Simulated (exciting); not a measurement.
# The Br K absorption edge of LiBr from the Bethe–Salpeter equation

LiBr (space group Fm3̄m, No. 225), a = 5.501 Å. The absorbing Br atom has six Li at 2.75 Å as nearest neighbours. The Br K edge comes from the Bethe–Salpeter equation on PBEsol bands in exciting, an all-electron program, with 17 empty bands on 5 × 5 × 5 k-points and a Lorentzian half width of 1.26 eV. One curve leaves out the interaction between the excited electron and the core hole.

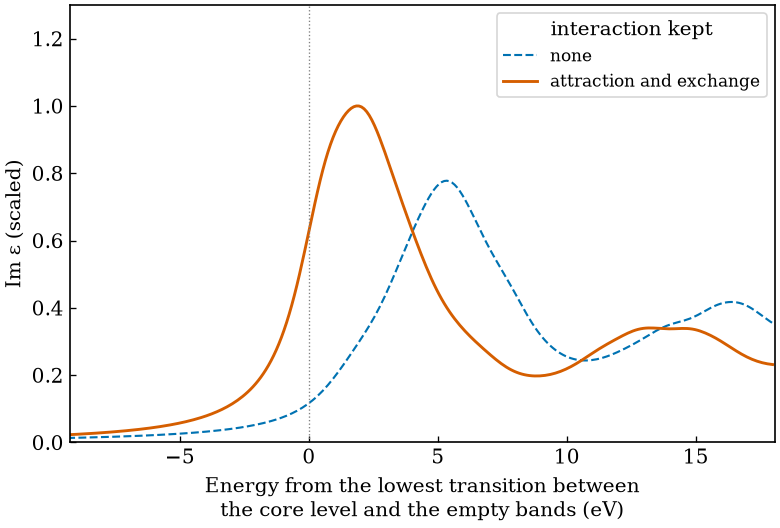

In the range drawn the curve without any interaction is highest at 5.3 eV, the one with the full interaction at 1.9 eV. Of the absorption drawn, the part below 3 eV rises from 14 to 43 %: the attraction between the electron and the hole moves weight down. The first bright line lies 0.2 eV below the plot's zero, too little on such a mesh to tell whether the core hole binds the electron. On 125 k-points such energies aren't converged. Fine structure above the first lines is partly a ripple of the mesh.

Unless a measurement is named, the values are calculated.

Wall times in the study that this comes from, which may hold more runs than are used here (exciting, PBEsol, LAPW, LiBr, 2 atoms), on shared hosts:

| run | k-mesh | empty bands | hardware | runs | wall time |
| --- | --- | --- | --- | --- | --- |
| SCF | 4×4×4 | – | 2 MPI ranks of Arm Neoverse V2 | 2 | 14 to 21 s each |
| core-level BSE | 5×5×5 | 17 | 2 MPI ranks of Arm Neoverse V2 | 1 | 21 min |
| independent-particle core spectrum, from stored matrix elements | 5×5×5 | 17 | 2 threads of Arm Neoverse V2 | 1 | 1.5 s |

Each time is that of one step. Some steps read the files of earlier runs, which need not all be listed here.
